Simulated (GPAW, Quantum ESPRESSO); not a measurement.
# The L₃ absorption edge of Ru

Ruthenium (Ru), hexagonal, space group P6₃/mmc (No. 194); a = 2.706 Å and c = 4.282 Å. Nearest to the absorbing atom are 12 Ru at 2.65 to 2.71 Å. The Ru L₃ edge was computed with PBE in GPAW, from dipole transitions into the empty bands. One of the 16 atoms of the repeated cell carries a core hole, and the excited electron sits in the lowest empty state. Each line is drawn as a Gaussian of 2 eV full width that widens to 3.5 eV at 25 eV.

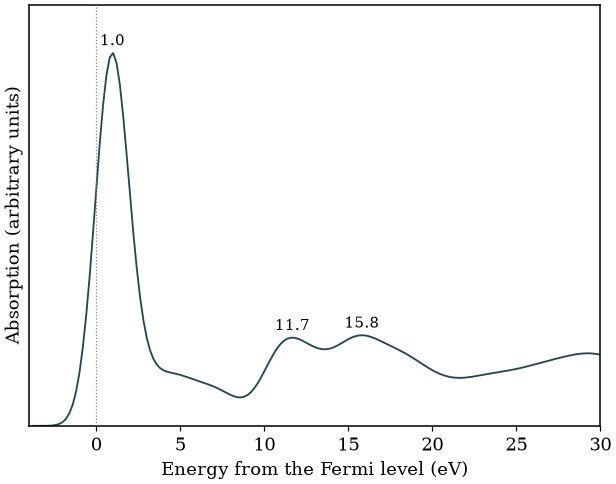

An L₃ edge shows transitions from the 2p level into empty d and, weakly, s states on the absorbing atom. The curve peaks 1.0 eV above the Fermi level, with others at 11.7 eV and 15.8 eV (24 % and 24 % of its height). Half of the greatest height is reached at −0.2 eV. The L₂ edge, which follows at higher energy, isn't included. With holes 6.3 Å apart the shape may not be converged with the size of the cell.

Measured cost of the runs behind these results (PBE, Ru), all on 4 MPI ranks of Arm Neoverse V2, shared host:

| program | run | atoms | k-mesh | cutoff | spectrum's k-mesh | empty bands | core hole | wall time |
| --- | --- | --- | --- | --- | --- | --- | --- | --- |
| Quantum ESPRESSO's pw.x | SCF | 2 | 11×11×6 | 54 Ry | – | – | – | 6.6 s |
| GPAW | core-level spectrum | 16 | 3×3×3 | 500 eV | 4×4×4 | 212 | XCH | – |

[This study's Quantum ESPRESSO runs used version 7.5.]
